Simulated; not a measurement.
# LiGdO2: which magnetic order is lowest, part 2 of 2

Aim: find out whether LiGdO2 carries moments, and which collinear order costs least.

Plane-wave spin-polarised DFT; first run at PBEsol with U = 7.8 eV on Gd f; each input names its own settings.

So far. Step 2 (Run 1 (ferro ++)): The run ends ferromagnetic, with moments up to 6.85 μB. Step 3 (Order 2, typed as antiferro +−): The run ends antiferromagnetic, with moments up to 6.85 μB, 0.236 meV an atom below the first run in free energy.

In doubt: couplings from runs with rigid moments are approximate, which bears on exchange couplings and what follows from them.

## Step 4: Run 3 (antiferro q=(0,1/2,0) +−−+)

Level of this step: PBEsol with U = 7.8 eV on Gd f; plane-wave spin-polarised DFT, collinear, default PAW files, self-consistent single point.

Wavevectors q are in fractions of the reciprocal vectors of the first cell as typed.

The cell is doubled to 16 atoms to hold this order.

Contents of input.yaml:

```yaml
crystal:
  lattice:
    - [-2.261999, 2.261999, 5.312363]
    - [4.523998, -4.523998, 10.624726]
    - [2.261999, 2.261999, -5.312363]
  atoms:
    - { symbol: Li, position: [0.5, 0.25, 0.0] }
    - { symbol: Li, position: [0.5, 0.75, 0.0] }
    - { symbol: Li, position: [0.25, 0.375, 0.5] }
    - { symbol: Li, position: [0.25, 0.875, 0.5] }
    - { symbol: Gd, position: [0.0, 0.0, 0.0], spin: 7.0 }
    - { symbol: Gd, position: [0.0, 0.5, 0.0], spin: -7.0 }
    - { symbol: Gd, position: [0.75, 0.125, 0.5], spin: -7.0 }
    - { symbol: Gd, position: [0.75, 0.625, 0.5], spin: 7.0 }
    - { symbol: O, position: [0.777347, 0.3886735, 0.0] }
    - { symbol: O, position: [0.777347, 0.8886735, 0.0] }
    - { symbol: O, position: [0.222653, 0.1113265, 0.0] }
    - { symbol: O, position: [0.222653, 0.6113265, 0.0] }
    - { symbol: O, position: [0.972653, 0.2363265, 0.5] }
    - { symbol: O, position: [0.972653, 0.7363265, 0.5] }
    - { symbol: O, position: [0.527347, 0.0136735, 0.5] }
    - { symbol: O, position: [0.527347, 0.5136735, 0.5] }
magnetization:
  spin_polarized: true
kpoints:
  mp_grid: { grid: [8, 4, 8] }
hamiltonian:
  xc: pbesol
  hubbard:
    sites: [{ species: Gd, l: f, u_eff: 7.8 }]
    projectors: ortho-atomic
scf:
  occupations: { method: fermi_dirac, width: 0.02 }
  lower_state_search: "off"
checkpoint:
  write: ground.run
  compress: false
  write_wavefunctions: false
  write_every: 100000
```

Started as:

```bash
$ dft run input.yaml --threads 4 --pin off --max-ram 8192MiB --backend cpu --events-out ev --progress --plain --runs-dir out
```

Numbers of over 12 decimals in the logs are rounded to 6 here.

The log of the run:

```text
[...]
Crystal: 16 atoms, lattice volume = 217.452 Å³
Basis set: ecut = 420 eV, 4247 PW (Γ)
Bands: 96, of which v1, the nominal top of the filled ones, is band 66 counted from 1 (65 counted from 0)
Symmetry: 4 space group operations
[...]
k-points: 78 of 256
[...]
Starting moments: Σ|m| = 28 μB on 4 of 16 sites
[...]
Free energy (F): -42234.495953 eV
[...]
Internal energy: -42234.495953 eV  (E = F + TS)
E sigma→0 (E₀):  -42234.495953 eV
Fermi energy:    9.694435 eV
[...]
Occupation matrices written to <dir>
[key lines of the parts left out:]
SCF converged after 15 iterations
Magnetization: 0.0000 μB (66.0000 up, 66.0000 down)
```

The job ended after 50 s (4 threads of Arm Neoverse V1, shared host; peak memory 2.7 GiB).

Site moment by atom:

```tsv
atom	site moment (μB)
Li1	0.00
Li2	0.00
Li3	0.00
Li4	0.00
Gd5	6.85
Gd6	-6.85
Gd7	-6.85
Gd8	6.85
O9	0.01
O10	-0.01
O11	0.01
O12	-0.01
O13	0.01
O14	-0.01
O15	-0.01
O16	0.01
```

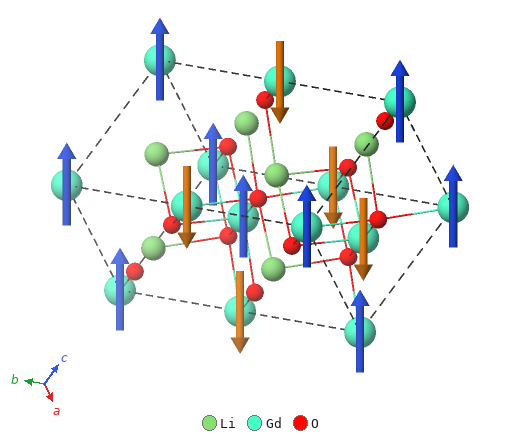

Site moment as arrows, the longest 6.85 μB. Up and down stand for the sign. Arrows give size and sign along the axis of quantisation, drawn up and down the page. The two directions have two colours. Bonds to atoms that aren't drawn are left out. Some periodic images of atoms are drawn too.

The run ends antiferromagnetic, with moments up to 6.85 μB, 0.285 meV an atom below the first run in free energy.

## Step 5: Start 4: antiferro q=(0,0,1/2) +−+−

A self-consistent run from these starting moments shows which magnetic state they lead to.

This order needs a doubled cell of 16 atoms.

This run holds the same structure in another cell (b 12.402 → 6.201 Å, c 6.201 → 12.402 Å).

input.yaml, the sections that differ from step 4:

```yaml
crystal:
  lattice:
    - [-2.261999, 2.261999, 5.312363]
    - [2.261999, -2.261999, 5.312363]
    - [4.523998, 4.523998, -10.624726]
  atoms:
    - { symbol: Li, position: [0.5, 0.5, 0.0] }
    - { symbol: Li, position: [0.5, 0.5, 0.5] }
    - { symbol: Li, position: [0.25, 0.75, 0.25] }
    - { symbol: Li, position: [0.25, 0.75, 0.75] }
    - { symbol: Gd, position: [0.0, 0.0, 0.0], spin: 7.0 }
    - { symbol: Gd, position: [0.0, 0.0, 0.5], spin: -7.0 }
    - { symbol: Gd, position: [0.75, 0.25, 0.25], spin: 7.0 }
    - { symbol: Gd, position: [0.75, 0.25, 0.75], spin: -7.0 }
    - { symbol: O, position: [0.777347, 0.777347, 0.0] }
    - { symbol: O, position: [0.777347, 0.777347, 0.5] }
    - { symbol: O, position: [0.222653, 0.222653, 0.0] }
    - { symbol: O, position: [0.222653, 0.222653, 0.5] }
    - { symbol: O, position: [0.972653, 0.472653, 0.25] }
    - { symbol: O, position: [0.972653, 0.472653, 0.75] }
    - { symbol: O, position: [0.527347, 0.027347, 0.25] }
    - { symbol: O, position: [0.527347, 0.027347, 0.75] }
kpoints:
  mp_grid: { grid: [8, 8, 4] }
# magnetization, hamiltonian, scf, checkpoint: as in step 4
```

The log of the run:

```text
[...]
Crystal: 16 atoms, lattice volume = 217.452 Å³
Basis set: ecut = 420 eV, 4231 PW (Γ)
Bands: 96, of which v1, the nominal top of the filled ones, is band 66 counted from 1 (65 counted from 0)
Symmetry: 4 space group operations
[...]
k-points: 86 of 256
[...]
Starting moments: Σ|m| = 28 μB on 4 of 16 sites
[...]
Free energy (F): -42234.496702 eV
[...]
Internal energy: -42234.496702 eV  (E = F + TS)
E sigma→0 (E₀):  -42234.496702 eV
Fermi energy:    9.694321 eV
[...]
Occupation matrices written to <dir>
[key lines of the parts left out:]
SCF converged after 15 iterations
Magnetization: 0.0000 μB (66.0000 up, 66.0000 down)
```

Elapsed: 56 s, on 4 threads; peak memory 2.9 GiB; 3.6 min of CPU time.

The run ends antiferromagnetic, with moments up to 6.85 μB, 0.332 meV an atom below the first run in free energy.

## Step 6: Energies of the orders

Lowest of the starts tried; no proof of the ground state. Ranking, by row:

```tsv
typed order	final state	order kept	energy over the lowest (meV an atom)	energy (meV a magnetic atom)	largest moment (μB)	net moment (μB a cell)	atoms
antiferro q=(0,0,1/2) +-+-	antiferromagnetic	yes	0	0	6.849	0	16
antiferro q=(0,1/2,0) +--+	antiferromagnetic	yes	0.047	0.187	6.847	0	16
antiferro +-	antiferromagnetic	yes	0.097	0.387	6.846	0	8
ferro ++	ferromagnetic	yes	0.332	1.329	6.847	14	8
```

## Step 7: Do the couplings give these energies?

Couplings from a run on the lowest state (rigid moments), the nearest shells, then any above a tenth of the largest J:

```tsv
pair	distance (Å)	mean J (meV)	range within the shell (meV)
Gd–Gd	3.49	-0.203	0.0064
Gd–Gd	4.52	-0.110	0
Gd–Gd	5.71	0.00177	0
Gd–Gd	6.20	-2.2e-4	0
Gd–Gd	6.40	8.9e-4	0
Gd–Gd	7.29	-3.8e-4	0
Gd–Gd	8.28	-1.1e-4	0
Gd–Gd	8.58	1.0e-5	0
```

With E = −Σ J e·e over ordered pairs, summed pair by pair out to 10.62 Å, the orders cost (meV a magnetic atom):

```tsv
typed order	self-consistent	from the couplings
antiferro q=(0,0,1/2) +-+-	0.0	0.0
antiferro q=(0,1/2,0) +--+	0.2	0.1
antiferro +-	0.4	0.1
ferro ++	1.3	1.7
```

## Step 8: What came out

| Quantity | Value |
| --- | --- |
| lowest state found | antiferromagnetic (typed antiferro q=(0,0,1/2) +−+−) |
| largest site moment in that state | 6.85 μB |
| net moment a cell in that state | 0 μB |
| next state | antiferromagnetic, 0.187 meV a magnetic atom higher |

**Reading.** Of the runs that finished, the antiferromagnetic state from the start «antiferro q=(0,0,1/2) +−+−» lies lowest, with moments up to 6.85 μB, 0.19 meV a magnetic atom below the next, another antiferromagnetic state. The two lowest states lie so close that the mesh, the functional or spin–orbit coupling could swap them. The moments on Gd change by no more than 1 % between the orders, so they keep their size. A coupling run on the lowest state with moments reads a negative rotation (-0.71 meV a cell at q = (0.00, 0.00, 0.40) of its cell, a point of a coarse mesh), so another order, collinear or not, may lie lower; for orders in the ranking the self-consistent energies outweigh this reading. The couplings rank the orders as the self-consistent runs do; the largest miss is 0.366 meV, on an order at 1.33 meV.

To bear in mind: Only 4 distinct end states were reached, which is no proof of the ground state: further patterns and wavevectors are not in the ranking. The cell is a computed entry of a database, at its computed volume; whether it is the phase that this substance takes at low temperature was not checked, so the results belong to this structure alone. The program's own search for lower states was off in the run that this rests on. The 4f shell is half filled, so it carries no orbital moment to first order.

[Logs and program files are shortened in this print: banners, set-up blocks, solver, clock and traceback lines can be left out without a mark of their own.]

[Logs are printed without paths, hosts, clocks, repeated set-up lines and the standing remarks that a program may print on its own settings, such as how far it seeks lower states.]

[Hosts, paths, dates, database ids (printed as entryN), source tags and the programs' standing remarks are cut or masked in the printed files.]

[Where a cell is said to come from a database of computed structures, the database is the Materials Project.]
